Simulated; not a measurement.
# C (Fd-3m, 2 atoms in the cell): modes against uniaxial strain along [110]

Wanted: the shifts of the zone-centre modes of C (Fd-3m, 2 atoms in the cell) with strain.

Method: DFT PBE, scalar-relativistic, plane waves, PAW; PAW set soft_1.

**1. The structure**

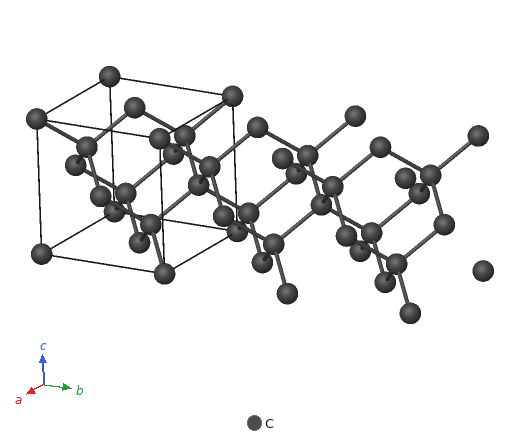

The cell as given, slightly off an axis (carbon dark grey). 1×3×1 cells are drawn. This picture shows the conventional cell, with its axes. Bonds to atoms that aren't drawn are left out. Some periodic images of atoms are drawn too.

**2. Relaxation**

The cell and atoms are relaxed, since residual forces and stress would shift the frequencies.

input.yaml reads:

```yaml
crystal:
  lattice:
    - [0.0, 1.78337, 1.78337]
    - [1.78337, 0.0, 1.78337]
    - [1.78337, 1.78337, 0.0]
  atoms:
    - { symbol: C, position: [0.5, 0.5, 0.5] }
    - { symbol: C, position: [0.75, 0.75, 0.75] }
kpoints:
  mp_grid: { grid: [12, 12, 12] }
hamiltonian:
  xc: pbe
  pseudopotentials: { kind: paw, paw: { folder: soft_1 } }
scf:
  occupations: { method: gaussian, width: 0.02 }
output:
  forces: true
  stress: true
  eigenvalues: true
  write_density: true
  write_potential: true
  elf: true
  volumetric_format: npy
relax:
  adjacent_minimum: "off"
  f_tol: 0.005
  max_steps: 80
  cell: { stress_tol: 0.05 }
```

Launch:

```console
$ dft run input.yaml --threads 4 --pin off --max-ram 10240MiB --backend cpu --events-out ev --progress --plain --runs-dir out
```

Numbers of over 12 decimals in the logs are rounded to 6 here.

Output:

```text
Engine: dft, x86_64-unknown-linux-gnu
Pseudopotentials: kind: paw
Pseudopotential: C, paw, valence charge 4, recommended cutoff 420 eV (normal), soft_1/C.paw
Functional definition: PBE
  parameter kappa = 0.804
  parameter beta = 0.066725
  exchange = pbe_x(kappa = kappa, mu = beta*pi^2/3)
  correlation = pbe_c(beta = beta)
Crystal: 2 atoms, lattice volume = 11.344 Å³
Basis set: ecut = 420 eV, 229 PW (Γ), exchange–correlation on 36×36×36 points (8 copies of the dense FFT grid, shifted against one another)
Bands: 8, of which v1, the nominal top of the filled ones, is band 4 counted from 1 (3 counted from 0)
Symmetry: 48 space group operations
Space group: Fd-3m (ITA 227), of the structure as read, at distance tolerance 2.2e-5 Å
k-points: 72 of 1728
Non-local potential: C, projectors of the file, l = 0: 2, l = 1: 2, l = 2: 1
PAW form: soft (Blöchl's): semilocal exchange-correlation on the pseudo side does not see the compensation charge
PAW one-centre angular grid: C, 110 points (default); XC on 64 Gauss nodes
Initial density: superposition of atomic densities (chi_scale 0.1, normalization cell)
Initial wavefunctions: pseudopotential atomic-orbital guess
Functional: x = pbe(κ = 0.804, μ = 0.219515), c = pbe(β = 0.066725)
SCF iter   1: F=—  HF=-502.168200 eV  |F-HF|=—  |Δ(HF+E_count)|=         —  Δρ=1.39e-1  dr2=1.54e0  ethr=3.10e-3  ⟨swp⟩=4.8  Hψ=3719  notcnv=0
preconditioner: auto → none  [insulator: Δε(μ)=4.800 eV  Ē_g=19.616 eV  σ=0.020 eV  W_gap=1.00  n_scr=0 (ndim 8)  ℏωp=31.2 eV  f_vac=0.000  D(μ)=0.00/eV (n_scr^D=0)  ε∞_Penn≈3.5]
SCF iter   2: F=—  HF=-501.688599 eV  |F-HF|=—  |Δ(HF+E_count)|=   4.80e-1  Δρ=6.03e-2  dr2=2.77e-1  ethr=3.10e-3  ⟨swp⟩=2.9  Hψ=1673  notcnv=0
SCF iter   3: F=—  HF=-501.613944 eV  |F-HF|=—  |Δ(HF+E_count)|=   7.47e-2  Δρ=3.95e-3  dr2=6.55e-4  ethr=3.10e-3  ⟨swp⟩=3.0  Hψ=1152  notcnv=0
SCF iter   4: F=—  HF=-501.614529 eV  |F-HF|=—  |Δ(HF+E_count)|=   5.86e-4  Δρ=3.06e-4  dr2=3.27e-6  ethr=8.19e-6  ⟨swp⟩=2.2  Hψ=1127  notcnv=0
SCF iter   5: F=—  HF=-501.614533 eV  |F-HF|=—  |Δ(HF+E_count)|=   3.36e-6  Δρ=2.73e-5  dr2=2.50e-8  ethr=4.08e-8  ⟨swp⟩=2.1  Hψ=811  notcnv=0
SCF iter   6: F=-501.614533 eV  HF=-501.614533 eV  |F-HF|=5.29e-12  |Δ(HF+E_count)|=   5.99e-8  Δρ=7.92e-7  dr2=4.64e-11  ethr=3.12e-10  ⟨swp⟩=4.7  Hψ=2701  notcnv=0
SCF 1 converged in 6 iterations: F = -501.614533 eV  dr2 = 4.64e-11
  greatest PAW one-centre occupation: 0.646 electrons in one spin orbital (limit 2), on the C atom at site 1 (counted from 0), in its partial waves of l = 0
relax step   1: F+E_penalty+E_count = -501.61453280 eV  Δ(F+E_penalty+E_count) = +0.000e0 eV  max|allowed force component| = 9.830e-18 eV/Å  Δτ_max = 0.0000 Å  P = +1.794 GPa  Ω = 11.344 Å³  (6 SCF iters, dr2 threshold 1.00e-7 eV, accepted)
Crystal: 2 atoms, lattice volume = 11.372 Å³
Initial density: handed on by an earlier stage of this run
Initial wavefunctions: those handed on with the density
iter 1 solved again at ethr=4.54e-7 eV; its pass at ethr=3.10e-3 eV (dr2=3.63e-5 eV) is discarded
SCF iter   1: F=—  HF=-501.614658 eV  |F-HF|=—  |Δ(HF+E_count)|=         —  Δρ=5.99e-4  dr2=3.55e-5  ethr=4.54e-7  ⟨swp⟩=1.0  Hψ=3969  notcnv=0
preconditioner: auto → none  [insulator: Δε(μ)=4.152 eV  Ē_g=19.588 eV  σ=0.020 eV  W_gap=1.00  n_scr=0 (ndim 8)  ℏωp=31.1 eV  f_vac=0.000  D(μ)=0.00/eV (n_scr^D=0)  ε∞_Penn≈3.5]
SCF iter   2: F=—  HF=-501.614648 eV  |F-HF|=—  |Δ(HF+E_count)|=   9.68e-6  Δρ=2.48e-4  dr2=6.26e-6  ethr=4.43e-7  ⟨swp⟩=1.0  Hψ=576  notcnv=0
iter 3 did not close the SCF: its close was put off for the readings that it lacked (scf_convergence_deferred on its scf_iter line)
SCF iter   3: F=-501.614647 eV  HF=-501.614647 eV  |F-HF|=2.49e-8  |Δ(HF+E_count)|=   1.60e-6  Δρ=2.10e-5  dr2=2.85e-8  ethr=7.83e-8  ⟨swp⟩=2.0  Hψ=864  notcnv=0
iter 4 did not close the SCF: its close was put off for the readings that it lacked (scf_convergence_deferred on its scf_iter line)
SCF iter   4: F=-501.614647 eV  HF=-501.614647 eV  |F-HF|=5.85e-10  |Δ(HF+E_count)|=   2.79e-8  Δρ=3.70e-6  dr2=1.27e-9  ethr=3.57e-10  ⟨swp⟩=2.4  Hψ=845  notcnv=0
iter 5 did not close the SCF: its close was put off for the readings that it lacked (scf_convergence_deferred on its scf_iter line)
SCF iter   5: F=-501.614647 eV  HF=-501.614647 eV  |F-HF|=1.93e-12  |Δ(HF+E_count)|=  4.34e-10  Δρ=2.73e-7  dr2=5.81e-12  ethr=1.59e-11  ⟨swp⟩=2.1  Hψ=865  notcnv=0
SCF iter   6: F=-501.614647 eV  HF=-501.614647 eV  |F-HF|=2.27e-13  |Δ(HF+E_count)|=  1.36e-12  Δρ=1.60e-8  dr2=2.00e-14  ethr=1.00e-12  ⟨swp⟩=3.7  Hψ=2099  notcnv=0
SCF 2 converged in 6 iterations: F = -501.614647 eV  dr2 = 2.00e-14
relax step   2: F+E_penalty+E_count = -501.61464673 eV  Δ(F+E_penalty+E_count) = -1.139e-4 eV  max|allowed force component| = 7.459e-17 eV/Å  Δτ_max = 0.0000 Å  P = +0.701 GPa  Ω = 11.372 Å³  energy of the carried Pulay correction = -1.034e-4 eV  (6 SCF iters, dr2 threshold 2.00e-7 eV, accepted)
Crystal: 2 atoms, lattice volume = 11.390 Å³
iter 1 solved again at ethr=1.87e-7 eV; its pass at ethr=3.10e-3 eV (dr2=1.50e-5 eV) is discarded
SCF iter   1: F=—  HF=-501.614624 eV  |F-HF|=—  |Δ(HF+E_count)|=         —  Δρ=3.84e-4  dr2=1.46e-5  ethr=1.87e-7  ⟨swp⟩=1.0  Hψ=3974  notcnv=0
preconditioner: auto → none  [insulator: Δε(μ)=4.149 eV  Ē_g=19.565 eV  σ=0.020 eV  W_gap=1.00  n_scr=0 (ndim 8)  ℏωp=31.1 eV  f_vac=0.000  D(μ)=0.00/eV (n_scr^D=0)  ε∞_Penn≈3.5]
SCF iter   2: F=—  HF=-501.614620 eV  |F-HF|=—  |Δ(HF+E_count)|=   4.05e-6  Δρ=1.59e-4  dr2=2.58e-6  ethr=1.83e-7  ⟨swp⟩=1.0  Hψ=578  notcnv=0
iter 3 did not close the SCF: its close was put off for the readings that it lacked (scf_convergence_deferred on its scf_iter line)
SCF iter   3: F=-501.614620 eV  HF=-501.614620 eV  |F-HF|=1.03e-8  |Δ(HF+E_count)|=   6.61e-7  Δρ=1.35e-5  dr2=1.17e-8  ethr=3.23e-8  ⟨swp⟩=2.0  Hψ=864  notcnv=0
iter 4 did not close the SCF: its close was put off for the readings that it lacked (scf_convergence_deferred on its scf_iter line)
SCF iter   4: F=-501.614620 eV  HF=-501.614620 eV  |F-HF|=2.34e-10  |Δ(HF+E_count)|=   1.16e-8  Δρ=2.34e-6  dr2=5.11e-10  ethr=1.46e-10  ⟨swp⟩=2.4  Hψ=845  notcnv=0
iter 5 did not close the SCF: its close was put off for the readings that it lacked (scf_convergence_deferred on its scf_iter line)
SCF iter   5: F=-501.614620 eV  HF=-501.614620 eV  |F-HF|=7.39e-13  |Δ(HF+E_count)|=  1.74e-10  Δρ=1.72e-7  dr2=2.28e-12  ethr=6.38e-12  ⟨swp⟩=2.1  Hψ=865  notcnv=0
SCF iter   6: F=-501.614620 eV  HF=-501.614620 eV  |F-HF|=5.68e-14  |Δ(HF+E_count)|=  2.27e-13  Δρ=1.00e-8  dr2=7.83e-15  ethr=1.00e-12  ⟨swp⟩=3.2  Hψ=2032  notcnv=0
SCF 3 converged in 6 iterations: F = -501.614620 eV  dr2 = 7.83e-15
relax step   3: F+E_penalty+E_count = -501.61461977 eV  Δ(F+E_penalty+E_count) = +2.695e-5 eV  max|allowed force component| = 1.480e-16 eV/Å  Δτ_max = 0.0000 Å  P = +0.004 GPa  Ω = 11.390 Å³  energy of the carried Pulay correction = -1.699e-4 eV  (6 SCF iters, dr2 threshold 2.00e-7 eV, accepted)
Initial wavefunctions: pseudopotential atomic-orbital guess (no wavefunctions were taken with the density)
iter 1 solved again at ethr=2.20e-8 eV; its pass at ethr=3.10e-3 eV (dr2=1.76e-6 eV) is discarded
SCF iter   1: F=—  HF=-501.614735 eV  |F-HF|=—  |Δ(HF+E_count)|=         —  Δρ=1.53e-5  dr2=3.31e-9  ethr=2.20e-8  ⟨swp⟩=3.3  Hψ=5484  notcnv=0
preconditioner: auto → none  [insulator: Δε(μ)=4.151 eV  Ē_g=19.565 eV  σ=0.020 eV  W_gap=1.00  n_scr=0 (ndim 8)  ℏωp=31.1 eV  f_vac=0.000  D(μ)=0.00/eV (n_scr^D=0)  ε∞_Penn≈3.5]
SCF iter   2: F=—  HF=-501.614735 eV  |F-HF|=—  |Δ(HF+E_count)|=   4.54e-7  Δρ=7.76e-6  dr2=7.97e-10  ethr=4.14e-11  ⟨swp⟩=2.2  Hψ=861  notcnv=0
iter 3 did not close the SCF: its close was put off for the readings that it lacked (scf_convergence_deferred on its scf_iter line)
SCF iter   3: F=-501.614735 eV  HF=-501.614735 eV  |F-HF|=5.00e-12  |Δ(HF+E_count)|=   3.07e-9  Δρ=3.03e-7  dr2=1.71e-12  ethr=9.96e-12  ⟨swp⟩=2.0  Hψ=863  notcnv=0
iter 4 did not close the SCF: its close was put off for the readings that it lacked (scf_convergence_deferred on its scf_iter line)
SCF iter   4: F=-501.614735 eV  HF=-501.614735 eV  |F-HF|=5.68e-14  |Δ(HF+E_count)|=  5.06e-12  Δρ=1.81e-8  dr2=8.09e-15  ethr=1.00e-12  ⟨swp⟩=1.0  Hψ=576  notcnv=0
iter 5 did not close the SCF: its close was put off for the readings that it lacked (scf_convergence_deferred on its scf_iter line)
SCF iter   5: F=-501.614735 eV  HF=-501.614735 eV  |F-HF|=3.41e-13  |Δ(HF+E_count)|=  3.41e-13  Δρ=1.49e-9  dr2=1.51e-16  ethr=1.00e-12  ⟨swp⟩=1.0  Hψ=576  notcnv=0
iter 6 did not close the SCF: its close was put off for the readings that it lacked (scf_convergence_deferred on its scf_iter line)
SCF iter   6: F=-501.614735 eV  HF=-501.614735 eV  |F-HF|=1.71e-13  |Δ(HF+E_count)|=  2.27e-13  Δρ=2.17e-10  dr2=1.54e-18  ethr=1.00e-12  ⟨swp⟩=1.0  Hψ=576  notcnv=0
SCF iter   7: F=-501.614735 eV  HF=-501.614735 eV  |F-HF|=2.84e-13  |Δ(HF+E_count)|=  2.84e-13  Δρ=6.43e-11  dr2=4.00e-19  ethr=1.00e-12  ⟨swp⟩=1.3  Hψ=1470  notcnv=0
SCF 4 converged in 7 iterations: F = -501.614735 eV  dr2 = 4.00e-19
relax step   4: F+E_penalty+E_count = -501.61473483 eV  Δ(F+E_penalty+E_count) = -1.151e-4 eV  max|allowed force component| = 1.249e-16 eV/Å  Δτ_max = 0.0000 Å  P = +0.030 GPa  Ω = 11.390 Å³  stress off target by 2.96e-2 GPa  SCF on the basis re-selected at this cell (its energy is not comparable with the rows above)  (7 SCF iters)
basis re-selected at this cell: Δ(F+E_penalty+E_count) = -1.151e-4 eV, ΔP = +0.026 GPa vs the last step (what re-selecting the basis moved, of the pressure what is left beyond the Pulay correction that the steps carried, after the strain that the cell walked since its last selection, with what the two solves' SCF thresholds leave and, on support functions, any second-order correction that the steps lacked; it is no m [...]
SCF converged after 7 iterations
Free energy (F): -501.614735 eV
Harris-Foulkes:  -501.614735 eV  (|F-HF|=2.84e-13)
Internal energy: -501.614735 eV  (E = F + TS)
E sigma→0 (E₀):  -501.614735 eV
Fermi energy:    15.349756 eV
--- Per-component energies (eV) ---
  E_band       = 34.549472
  E_kinetic    = 179.502066
  E_local      = -110.698283  (includes V_loc(G=0)·N_el)
  E_nonlocal   = 45.794465
  E_hartree    = 26.520597
  E_xc         = -95.356061
  E_vxc        = -117.762768  (∫ρ·V_xc dr)
  E_paw        = -199.884582  (= ΣΔE_a)
  E_vpaw       = -15.327245  (= ΣTr[D̂ρ^β])
  E_aug_tail   = 0.000043  (compensation charges beyond the density's cutoff)
  E_ewald      = -347.492980
  E_smearing   = -0.000000  (= −TS)
  E_closure    = 0.000000  (closes the sum)
  Σ components = -501.614735   (vs F -501.614735, Δ=0.00e0)
--- Forces (eV/Å), atoms counted from 1 ---
  atom   1  C      0.00000000    -0.00000000    -0.00000000
  atom   2  C      0.00000000    -0.00000000     0.00000000
  max |Σ_I F_I| component: 2.41e-16 eV/Å
--- Stress (GPa, compression-positive) ---
        0.029578       0.000000      -0.000000
        0.000000       0.029578       0.000000
       -0.000000       0.000000       0.029578
  P = ⅓ Tr σ = 0.0296 GPa (0.296 kbar)
--- Band table (eV; the first three rows and the last of 72) ---
  k-point 0: bands = ["-8.1591", "13.2742", "13.2742", "13.2742", "18.8552", "18.8552", "18.8552", "26.4328"]
  k-point 1: bands = ["-7.9673", "12.0515", "12.9523", "12.9523", "19.2754", "19.2754", "19.5631", "26.6028"]
  k-point 2: bands = ["-7.3941", "9.5279", "12.2531", "12.2531", "20.1894", "20.1894", "20.6355", "27.0944"]
  k-point 71: bands = ["1.3166", "1.3166", "4.9803", "4.9803", "23.8762", "23.8762", "25.5127", "25.5127"]
--- Relaxed structure (3 steps of the walk, 3 accepted, 1 SCFs on fresh bases) ---
  F+E_penalty+E_count = -501.61473483 eV   max|allowed force component| = 1.249e-16 eV/Å   (the final SCF, on the basis selected at the relaxed cell)
  cell:  # Å, volume = 11.3896 Å³
    - [0, 1.785774, 1.785774]
    - [1.785774, 0, 1.785774]
    - [1.785774, 1.785774, 0]
  atoms:
    - { symbol: C, position: [0.500000, 0.500000, 0.500000] }
    - { symbol: C, position: [0.750000, 0.750000, 0.750000] }
```

Wall time 2.7 s (4 threads of Intel Xeon at 2.50GHz (Skylake/Cascade Lake), shared host); peak memory 0.3 GiB.

Step by step:

| step | energy less that of the first step (eV) | largest force component (eV/Å) | pressure (GPa) | volume (Å³) |
| --- | --- | --- | --- | --- |
| 1 | 0.0000 | 0.0000 | 1.79 | 11.34 |
| 2 | -0.0001 | 0.0000 | 0.70 | 11.37 |
| 3 | -0.0001 | 0.0000 | 0.00 | 11.39 |
| 4* | -0.0002 | 0.0000 | 0.03 | 11.39 |

Relaxation steps marked * repeat the geometry before them on a plane-wave basis chosen anew for their cell, so energy and pressure can jump there.

Forces are held to the 48 operations that the run works with; a distortion that breaks them can't arise in this run.

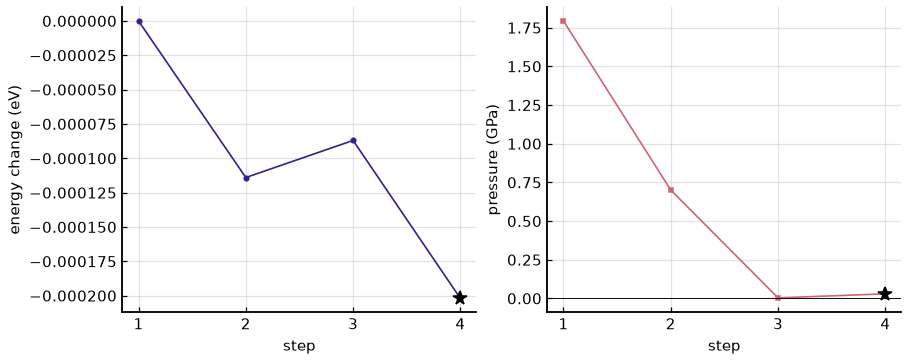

Energy and pressure along the relaxation. Stars mark steps on a basis chosen anew.

| conventional cell, symmetrised | before | after | change |
| --- | --- | --- | --- |
| a (Å) | 3.567 | 3.572 | +0.1 % |
| b (Å) | 3.567 | 3.572 | +0.1 % |
| c (Å) | 3.567 | 3.572 | +0.1 % |
| volume (Å³/atom) | 5.67 | 5.69 | +0.4 % |

Final coordinates:

```cif
data_structure
_symmetry_space_group_name_H-M 'P 1'
_symmetry_Int_Tables_number 1
_cell_length_a 2.5255
_cell_length_b 2.5255
_cell_length_c 2.5255
_cell_angle_alpha 60.000
_cell_angle_beta 60.000
_cell_angle_gamma 60.000
_cell_volume 11.39
loop_
_atom_site_label
_atom_site_type_symbol
_atom_site_fract_x
_atom_site_fract_y
_atom_site_fract_z
_atom_site_occupancy
C1 C 0.50000 0.50000 0.50000 1
C2 C 0.75000 0.75000 0.75000 1
```

Numbers from this step:

| Property | Result |
| --- | --- |
| pressure | 0.02958 GPa |
| gap on the k-mesh | 4.151 eV |
| volume per atom | 5.695 Å³ |

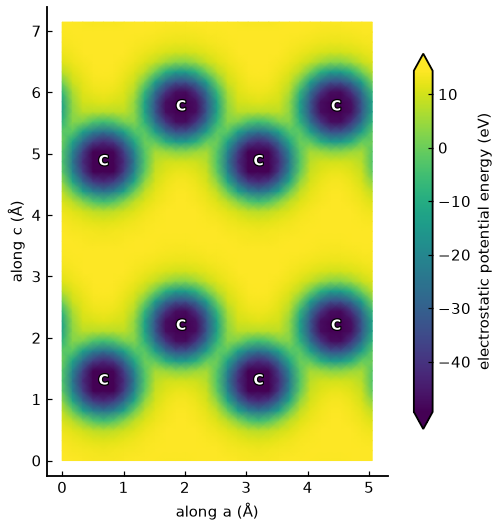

Electrostatic potential energy in the ac plane of a cell with a along [110], b along [-110] and c along [001] of the cube at fractional y = 0.000, with atoms of C within 0.2 Å of it. With pseudopotentials it is smooth inside the atoms' cores, unlike the true potential. The map starts off the cell's origin, so that atoms lie inside it.

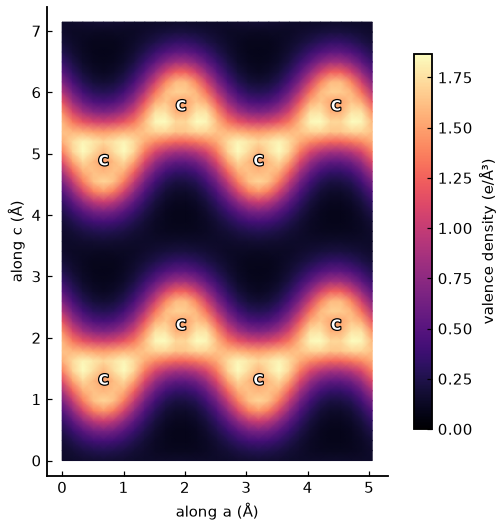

Valence density in the ac plane of a cell with a along [110], b along [-110] and c along [001] of the cube at fractional y = 0.000, with atoms of C within 0.2 Å of it. It is the smooth field of the valence electrons, not physical close to the nuclei. The map starts off the cell's origin, so that atoms lie inside it.

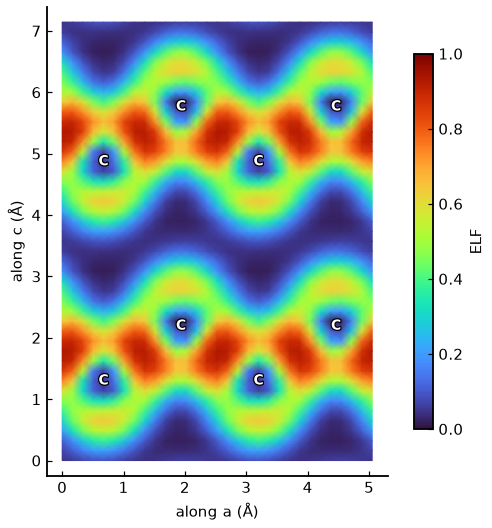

ELF in the ac plane of a cell with a along [110], b along [-110] and c along [001] of the cube at fractional y = 0.000, with atoms of C within 0.2 Å of it. It is the smooth field of the valence electrons, not physical close to the nuclei. The map starts off the cell's origin, so that atoms lie inside it.

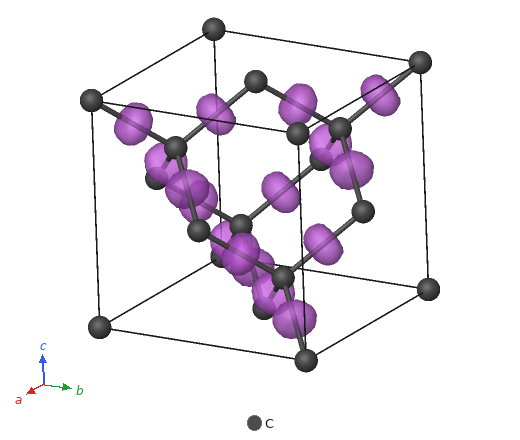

Surface of ELF = 0.85. Bonds to atoms that aren't drawn are left out.

In this step the volume went from 5.67 to 5.69 Å³/atom.

**3. Tight relaxation**

Phonons need small forces and stress, so the relaxation is finished with tight tolerances on 12×12×12 k points.

input.yaml, the sections that differ from step 2:

```yaml
crystal:
  lattice:
    - [0.0, 1.7857737936, 1.7857737936]
    - [1.7857737936, 0.0, 1.7857737936]
    - [1.7857737936, 1.7857737936, 0.0]
  atoms:
    - { symbol: C, position: [0.5, 0.5, 0.5] }
    - { symbol: C, position: [0.75, 0.75, 0.75] }
scf:
  occupations: { method: fixed }
output:
  forces: true
  stress: true
  eigenvalues: true
relax:
  adjacent_minimum: "off"
  f_tol: 0.001
  max_steps: 60
  cell: { stress_tol: 0.01 }
# kpoints, hamiltonian: as in step 2
```

Output:

```text
[...]
Crystal: 2 atoms, lattice volume = 11.390 Å³
Basis set: ecut = 420 eV, 229 PW (Γ), exchange–correlation on 36×36×36 points (8 copies of the dense FFT grid, shifted against one another)
Bands: 8, of which v1, the nominal top of the filled ones, is band 4 counted from 1 (3 counted from 0)
Symmetry: 48 space group operations
[...]
k-points: 72 of 1728
[...]
P = ⅓ Tr σ = -0.0002 GPa (-0.002 kbar)
--- Band table (eV; the first three rows and the last of 72) ---
[...]
--- Relaxed structure (3 steps of the walk, 3 accepted, 1 SCFs on fresh bases) ---
[...]
cell:  # Å, volume = 11.3904 Å³
    - [0, 1.785815, 1.785815]
    - [1.785815, 0, 1.785815]
    - [1.785815, 1.785815, 0]
  atoms:
    - { symbol: C, position: [0.5, 0.5, 0.5] }
    - { symbol: C, position: [0.750000, 0.750000, 0.750000] }
[key lines of the parts left out:]
SCF converged after 3 iterations
Free energy (F): -501.614732 eV
Fermi energy:    13.272969 eV
```

It took 2.1 s on 4 threads; peak memory 0.29 GiB.

Little changed from the start: no atom moved by 0.005 Å and no cell edge by 0.1 %.

Numbers from this step:

```
pressure : -1.70e-4 GPa
```

The forces vanish by symmetry and the pressure is 0.000 GPa, within the tolerances set. The cell now holds 5.70 Å³/atom.

[end of part 1 of 3]

[Logs are printed without paths, hosts, clocks, repeated set-up lines and the standing remarks that a program may print on its own settings, such as how far it seeks lower states.]

[Hosts, paths, dates, database ids (printed as entryN), source tags and the programs' standing remarks are cut or masked in the printed files.]
